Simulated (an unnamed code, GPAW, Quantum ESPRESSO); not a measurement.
# Bands by layer and vacuum level of monolayer H-WTe2, part 2 of 8

How far below the vacuum do the levels of monolayer H-WTe2 lie, and where along the normal do they sit?

unnamed code, Quantum ESPRESSO 7.5 and GPAW 26.7.0; DFT, LDA, plane-wave PAW, default files, scalar-relativistic (the session's first sound run).

So far, gap on the k-mesh (eV): step 2 (the crystal that the slab is cut from) 1.01.

## Step 4: Bands by layer

The main run: bands along the zone's path, the projected DOS and the planar potential.

File input.yaml:

```yaml
crystal:
  lattice:
    - [3.5605951588, 3.0e-10, 0.0]
    - [-1.7802975797, 3.08356586, 0.0]
    - [0.0, 0.0, 18.586573576]
  atoms:
    - { symbol: Te, position: [0.3333333333, 0.6666666667, 0.5945930956] }
    - { symbol: W, position: [0.0, 0.0, 0.5] }
    - { symbol: Te, position: [0.3333333333, 0.6666666667, 0.4054069044] }
kpoints:
  mp_grid: { grid: [12, 12, 1] }
scf:
  occupations: { method: fermi_dirac, width: 0.02 }
  n_extra_bands: 8
hamiltonian:
  xc: lda
  pseudopotentials: { kind: paw }
output:
  forces: true
  write_potential: true
  volumetric_format: []
  efg: { contact_densities: true }
  dos:
    projected: true
    de: 0.05
    e_range: [-30, 12]
    method: { smearing: { sigma: 0.12, scheme: gaussian } }
  eigenstates:
    kpoints:
      - [0.33333333, 0.33333333, 0.0]
      - [0.31666667, 0.31666667, 0.0]
      - [0.3, 0.3, 0.0]
      - [0.28333333, 0.28333333, 0.0]
      - [0.26666667, 0.26666667, 0.0]
      - [0.25, 0.25, 0.0]
      # [... 40 more points ...]
      - [0.36666667, 0.26666667, 0.0]
      - [0.35, 0.3, 0.0]
    e_range: [-8.0, 6.0]
    unfold:
      supercell_matrix: [[1, 0, 0], [0, 1, 0], [0, 0, 1]]
      layers:
        axis: 3
        edges: [0.190198, 0.429055, 0.467719, 0.532281, 0.570944, 0.809802]
```

On the command line:

```console
$ dft run input.yaml --threads 4 --pin off --max-ram 12288MiB --backend cpu --events-out ev --progress --plain --runs-dir out
```

Numbers of over 12 decimals in the logs are rounded to 6 here.

The log of the run:

```text
[...]
Crystal: 3 atoms, lattice volume = 204.068 Å³
Basis set: ecut = 420 eV, 3945 PW (Γ)
Bands: 31, of which v1, the nominal top of the filled ones, is band 23 counted from 1 (22 counted from 0)
Symmetry: 12 space group operations
[...]
k-points: 19 of 144 (time reversal used)
[...]
SCF iter   1: F=—  HF=-23784.329455 eV  |F-HF|=—  |Δ(HF+E_count)|=         —  Δρ=4.14e-3  dr2=2.63e-2  ethr=1.77e-3  ⟨swp⟩=10.3  Hψ=3195  notcnv=0
[...]
SCF iter   7: F=-23784.326403 eV  HF=-23784.326403 eV  |F-HF|=1.19e-8  |Δ(HF+E_count)|=   5.08e-7  Δρ=2.78e-6  dr2=2.05e-8  ethr=2.17e-10  ⟨swp⟩=19.0  Hψ=4881  notcnv=0
SCF 1 converged in 7 iterations: F = -23784.326403 eV  dr2 = 2.05e-8
[...]
SCF converged after 7 iterations
Free energy (F): -23784.326403 eV
[...]
Internal energy: -23784.326403 eV  (E = F + TS)
E sigma→0 (E₀):  -23784.326403 eV
Fermi energy:    1.836305 eV
[...]
--- Forces (eV/Å), atoms counted from 1 ---
  atom   1  Te    -0.00000000    -0.00000000     0.12418762
  atom   2  W     -0.00000000     0.00000000     0.00000000
  atom   3  Te    -0.00000000    -0.00000000    -0.12418762
  max |Σ_I F_I| component: 5.55e-17 eV/Å
[...]
atom   1  Te V_zz =   -19.384459   η = 0.0000   by run symmetry: allowed
            electrostatic potential = -8639.865988 V   contact ρ = 1462958.021140 e/Å³
  atom   2  W  V_zz =   -22.529990   η = 0.0000   by run symmetry: allowed
            electrostatic potential = -14795.409775 V   contact ρ = 8788615.216659 e/Å³
  atom   3  Te V_zz =   -19.384459   η = 0.0000   by run symmetry: allowed
            electrostatic potential = -8639.865988 V   contact ρ = 1462958.021140 e/Å³
--- Band table (eV; the first three rows and the last of 19) ---
  k-point 0: bands = [... 19 lower, -0.3645, 0.3581, 0.3581, 1.0293, 4.4762, 4.4762, 4.8125, 4.8125, ... 4 higher]
  k-point 1: bands = [... 19 lower, -0.5405, 0.2136, 0.4660, 1.0060, 4.1357, 4.2416, 4.6064, 4.6093, ... 4 higher]
  k-point 2: bands = [... 19 lower, -0.3053, -0.1344, 0.4443, 0.8702, 3.4808, 3.7477, 4.1468, 4.8994, ... 4 higher]
  k-point 18: bands = [... 19 lower, -1.8091, -1.6953, -0.3483, 1.3623, 2.3103, 3.6644, 4.2803, 5.8557, ... 4 higher]
```

Run time: 7.1 s. Hardware: 4 threads of Intel Xeon Platinum 8488C (Sapphire Rapids), shared host; peak memory 0.66 GiB; 26 s of CPU time.

This step gave:

| Item | Value |
| --- | --- |
| free energy | -23784.3264 eV |
| Fermi energy | 1.836 eV |
| gap on the k-mesh | 0.9479 eV |
| share of occupied states in no projected shell | 0.0128 of the occupied states in the window |
| ionisation potential, upper face | 5.079 eV |
| upper vacuum level less the lowest empty level (Kohn–Sham affinity) | 4.131 eV |
| ionisation potential, lower face | 5.079 eV |

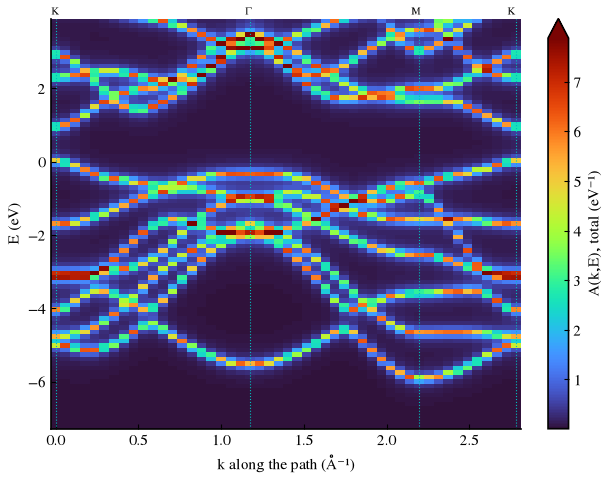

A(k,E), total over k along the path and E. Zero: valence-band maximum.

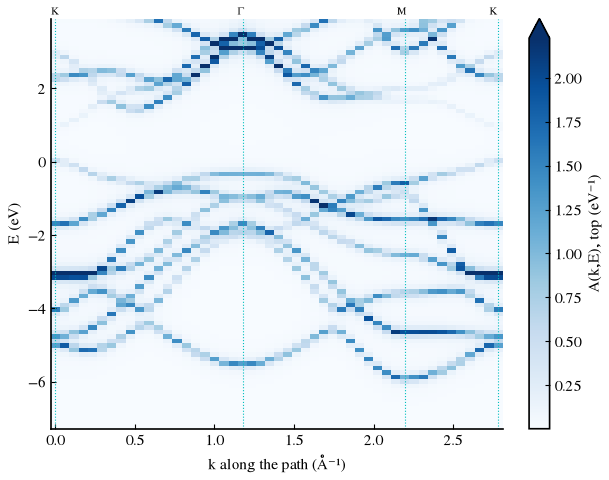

A(k,E), top over k along the path and E. Zero: valence-band maximum.

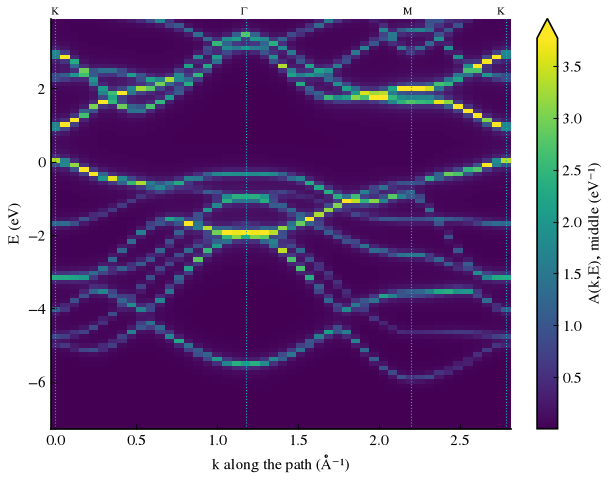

A(k,E), middle over k along the path and E. Zero: valence-band maximum.

Peaks of A(k,E) at the labelled points: for each region the eleven nearest the zero at most, each over 6 % of that point's highest, and the highest may be left out; weight and spread sum the levels within three half widths or 0.3 eV, so near peaks share levels. Peaks of the spectral function, the first 40 of 78 rows:

```tsv
point	weight on	E (eV)	A (1/eV)	weight near the peak	rms spread of levels (eV)
K	total	-4.75	6.652	2	0.118
K	total	-4.05	6.46	1	0
K	total	-3.17	7.452	2	0.057
K	total	-3.07	7.399	2	0.057
K	total	-1.71	6.345	1	0
K	total	-0.01	6.31	1	0
K	total	0.95	6.314	1	0
K	total	2.29	6.267	1	0
K	total	2.91	6.392	1	0
K	top	-4.99	1.814	0.528	0.117
K	top	-4.75	1.643	0.528	0.117
K	top	-4.05	1.742	0.27	0
K	top	-3.17	2.011	0.633	0.056
K	top	-3.07	2.676	0.633	0.056
K	top	-1.71	1.647	0.26	0
K	top	-0.01	0.593	0.094	0
K	top	2.29	1.521	0.244	0
K	top	2.91	0.605	0.093	0
K	middle	-4.97	0.553	0.239	0.112
K	middle	-4.75	1.024	0.239	0.112
K	middle	-4.05	1.177	0.182	0
K	middle	-3.17	2.293	0.389	0.031
K	middle	-1.71	1.332	0.209	0
K	middle	-0.01	4.261	0.676	0
K	middle	0.95	4.208	0.668	0
K	middle	2.29	2.012	0.318	0
K	middle	2.91	4.109	0.646	0
Γ	total	-5.53	6.373	1	0
Γ	total	-1.99	13	3	0.122
Γ	total	-1.73	6.893	3	0.122
Γ	total	-1.01	12.82	2	0
Γ	total	-0.33	6.341	1	0
Γ	total	3.11	13.04	2	0
Γ	total	3.45	12.98	2	0
Γ	top	-5.53	1.511	0.237	0
Γ	top	-1.99	1.105	0.483	0.122
Γ	top	-1.73	2.094	0.483	0.122
Γ	top	-1.01	1.556	0.242	0
Γ	top	-0.33	1.081	0.171	0
Γ	top	3.11	3.846	0.589	0
```

The DOS has structure finer than the step of the table below, so its rows give means over 2 eV, whole bins alone (the curve runs from -14.9 to 5.55 eV). Peaks (eV: height): total -1.6: 6.72, 1.9: 5.14, 2.4: 4.31, 3.9: 3.86; Te 5p -4.7: 2.14, -3.6: 2.21, -1.6: 3.94, -0.9: 2.02; W 5d -1.6: 2.41, -0.5: 2.36, 1.9: 3.56, 2.4: 2.18; Te 5s -11.5: 1.79, -11.1: 2.78; W 6s -5.3: 0.295, 3.4: 0.391, 4.3: 0.744, 5.4: 0.375.

* holds the states left over by the projection beside any projected weight of its own. Table of DOS by E, zero at the valence-band maximum; means over each step; values in states/eV/cell:

```tsv
E (eV)	total	Te 5p	W 5d	Te 5s	W 6s	W 6p*	Te 4d
-12	1.17	0.0653	0.0519	0.918	0.125	0.00800	1.3e-4
-10	0.802	0.0192	0.106	0.668	0.00522	0.00351	8.1e-5
-8	0	0	0	0	0	0	0
-6	0.605	0.389	0.0990	0.0284	0.0800	0.00825	3.8e-4
-4	2.24	1.43	0.575	0.117	0.0785	0.0370	0.00117
-2	2.88	1.66	1.10	0.0523	0.0174	0.0543	0.00165
0	1.28	0.501	0.714	0.0144	0.0138	0.0355	5.9e-4
2	2.71	0.842	1.61	0.0563	0.0678	0.137	0.00131
4	2.02	0.747	0.539	0.0585	0.227	0.445	9.4e-4
```

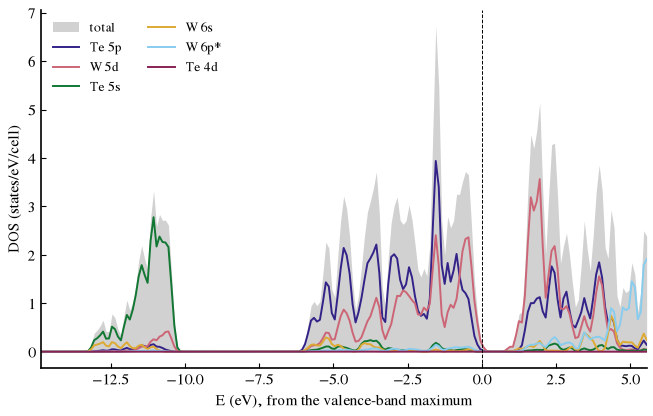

DOS, plotted against E.

This run's widths, added to any smearing of the DOS itself: Gaussian 0.2 eV, Lorentzian 0.05 eV plus 0.03 an eV of depth. Intensity against binding energy, zero at the valence-band maximum; values in % of the maximum within 13 eV:

```tsv
binding energy (eV)	21.2 eV	60 eV	1486.7 eV	5414.7 eV
0	10.8	13.9	10.9	9.80
2	42.6	44.0	42.4	40.3
4	35.8	25.9	38.4	42.4
6	5.44	3.31	5.91	6.79
8	0.398	0.510	0.894	1.25
10	1.40	3.79	7.25	11.4
12	-	6.58	17.4	29.1
14	-	0.423	1.03	1.68
```

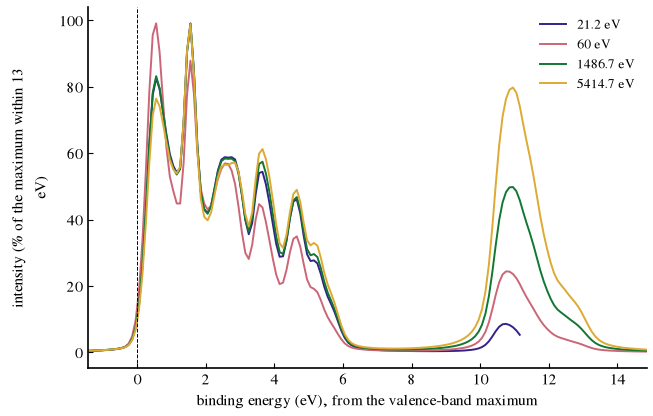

Intensity against binding energy.

Maxima picked by a test of local sharpness, so broad peaks and shoulders can be missing; peaks within 0.45 eV of a curve's cut are left out. Valence peaks, by row:

```tsv
photon energy (eV)	binding energy (eV)	height (% of the maximum within 13 eV)	main shell	its share (%)
21.2	10.73	8.625	W 5d	84.56
21.2	4.626	46.61	Te 5p	57.78
21.2	3.626	54.98	Te 5p	54.75
21.2	2.776	58.85	W 5d	54.58
21.2	2.526	58.82	W 5d	57.92
21.2	1.526	100	W 5d	51.5
21.2	0.526	82.59	W 5d	76.23
60	10.78	24.49	Te 5s	52.93
60	4.626	35.25	W 5d	84.69
60	3.576	45.08	W 5d	85.2
60	2.576	57.12	W 5d	91.87
60	1.526	87.98	W 5d	89.34
60	0.526	100	W 5d	96.08
1487	10.93	49.94	Te 5s	83.12
1487	5.176	29.69	Te 5p	54.88
1487	4.626	47.17	Te 5p	52.26
1487	3.626	57.95	Te 5p	47.54
1487	2.776	58.38	W 5d	55.82
1487	2.576	58.41	W 5d	59.72
1487	1.526	100	W 5d	52.25
1487	0.526	83.26	W 5d	76.72
5415	10.93	79.87	Te 5s	90.12
5415	5.176	33.11	Te 5p	56.02
5415	4.626	49.3	Te 5p	56.93
5415	3.626	61.61	Te 5p	50.91
5415	2.826	57.4	Te 5p	50.46
5415	2.526	56.57	W 5d	51.04
5415	1.526	100	Te 5p	50.2
5415	0.576	76.58	W 5d	68.23
```

From the valence-band maximum. Planar mean, electrostatic potential against z:

```tsv
z (Å)	planar mean, electrostatic potential (eV)
0	5.08
2	5.08
4	5.08
6	4.16
8	-3.62
10	-6.32
12	0.275
14	5.06
16	5.08
18	5.08
```

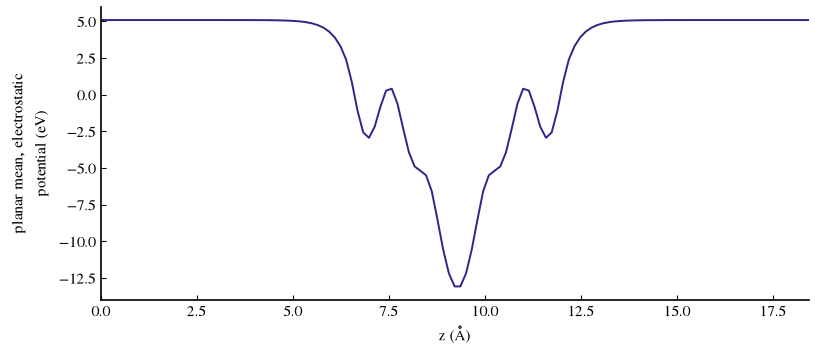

Planar mean, electrostatic potential, plotted against z.

Shapes are the site's partial DOS without matrix elements, which overweights lines from ligand s bands. Table of intensity, W L-beta5 by emission energy less the core level's binding energy, zero at the valence-band maximum; read off at these points:

```tsv
emission energy less the core level's binding energy (eV)	intensity, W L-beta5 (% of the unpolarised maximum)
-14.0	8.89
-13.0	11.4
-12.0	14.5
-11.0	17.5
-10.0	19.6
-9.0	21.9
-8.0	26.3
-7.0	34.1
-6.0	46.3
-5.0	62.0
-4.0	78.5
-3.0	92.6
-2.0	99.8
-1.9	100.0
-1.0	95.3
0.0	78.3
1.0	56.6
```

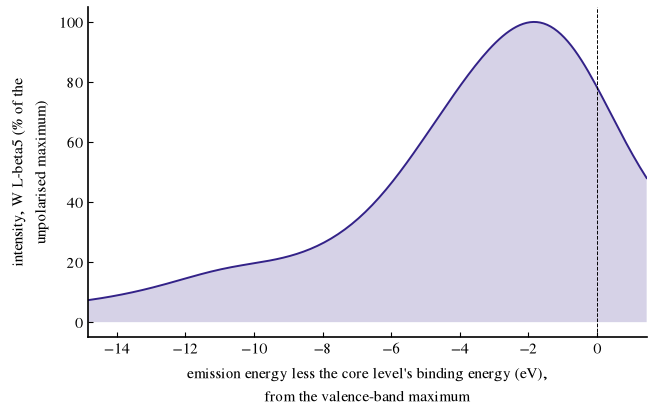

Intensity, W L-beta5 against emission energy less the core level's binding energy.

Window up to 5.5 eV. Shell moments, by row:

```tsv
element	shell	occupied states an atom	centre of occupied part (eV)	rms width of occupied part (eV)	centre up to the window's top (eV)	rms width up to the window's top (eV)
Te	5s	1.817	-10.32	2.645	-9.455	4.213
Te	5p	4.065	-3.033	1.951	-1.295	3.244
W	6s	0.6576	-7.604	4.093	-1.573	6.465
W	6p*	0.2928	-3.021	2.833	3.532	2.872
W	5d	5.278	-2.693	2.512	-0.3568	3.239
```

The spectra weight each projected shell by its atomic cross section (Dirac–Hartree–Slater) and angular factor, for linear light with the analyser at 10° from the polarisation. Broadening, on top of any smearing of the DOS itself: a Gaussian of 0.2 eV and a Lorentzian of 0.05 eV plus 0.03 times the binding energy (full widths), Fermi edge at 77 K. Each atom is damped by exp[−depth/(λ cos θ)], θ = 30° from the normal, λ from the universal curve. Curves are cut 10 eV under the photon energy, above any shell that the free atom's threshold puts out of reach, or at the lower edge of the window: 11.2 eV at 21.2 eV, 14.9 eV at 60 eV, 14.9 eV at 1486.7 eV and 14.9 eV at 5414.7 eV. A star in tables and legends marks shells that hold the states left over by the projection (1.3 % of the filled ones), a stand-in for orbitals that the files don't project on. Dipole terms alone, which is rough above 3 keV; no background, satellites or final-state effects.

Share of each shell in the spectrum's area (%), by photon energy:

```tsv
shell	21.2 eV	60 eV	1486.7 eV	5414.7 eV
Te 5s	0.2	9.0	21.9	33.1
Te 5p	45.8	7.6	33.3	33.0
W 6s	0.0	0.3	1.1	2.1
W 5d	53.8	82.6	43.2	31.5
```

Regions along c: top from 10.6 to 15.1 Å, middle from 8.7 to 9.9 Å.

States with weight above 0.08 nearest the zero at K of the zone, within the window kept, -5.9 to 3.9 eV (levels that the program groups as degenerate share a row):

```tsv
E (eV)	weight, total	weight, top	weight, middle
-4.98	1.00	0.28	0.08
-4.74	1.00	0.24	0.16
-4.05	1.00	0.27	0.18
-3.17	1.00	0.25	0.36
-3.06	1.00	0.38	0.03
-1.71	1.00	0.26	0.21
0.00	1.00	0.09	0.68
0.95	1.00	0.02	0.67
2.30	1.00	0.24	0.32
2.92	1.00	0.09	0.65
```

States with weight above 0.08 nearest the zero at Γ of the zone, within the window kept, -5.9 to 3.9 eV (levels that the program groups as degenerate share a row):

```tsv
E (eV)	weight, total	weight, top	weight, middle
-5.53	1.00	0.24	0.38
-1.99	2.00	0.16	1.21
-1.73	1.00	0.32	0.07
-1.00	2.00	0.24	0.69
-0.33	1.00	0.17	0.28
3.11	2.00	0.59	0.32
3.45	2.00	0.63	0.49
```

States with weight above 0.08 nearest the zero at M of the zone, within the window kept, -5.9 to 3.9 eV (levels that the program groups as degenerate share a row):

```tsv
E (eV)	weight, total	weight, top	weight, middle
-4.66	1.00	0.34	0.07
-3.59	1.00	0.22	0.39
-2.54	1.00	0.18	0.25
-1.60	1.00	0.29	0.17
-0.89	1.00	0.14	0.43
-0.60	1.00	0.29	0.15
1.67	1.00	0.04	0.79
2.00	1.00	0.03	0.70
3.04	1.00	0.28	0.23
3.58	1.00	0.22	0.25
```

The largest force component on a free atom is 0.124 eV/Å. The relaxation held a dispersion term that this run leaves out, so the two needn't agree; the term doesn't enter the levels.

(Part 2 of 8 ends here.)

[Logs are printed without paths, hosts, clocks, repeated set-up lines and the standing remarks that a program may print on its own settings, such as how far it seeks lower states.]

[Hosts, paths, dates, database ids (printed as entryN), source tags and the programs' standing remarks are cut or masked in the printed files.]

[Maps of the electrostatic potential energy from the unnamed code leave out the sawtooth potential of an applied field or a dipole correction, so their vacuum need not be flat; work functions include it.]
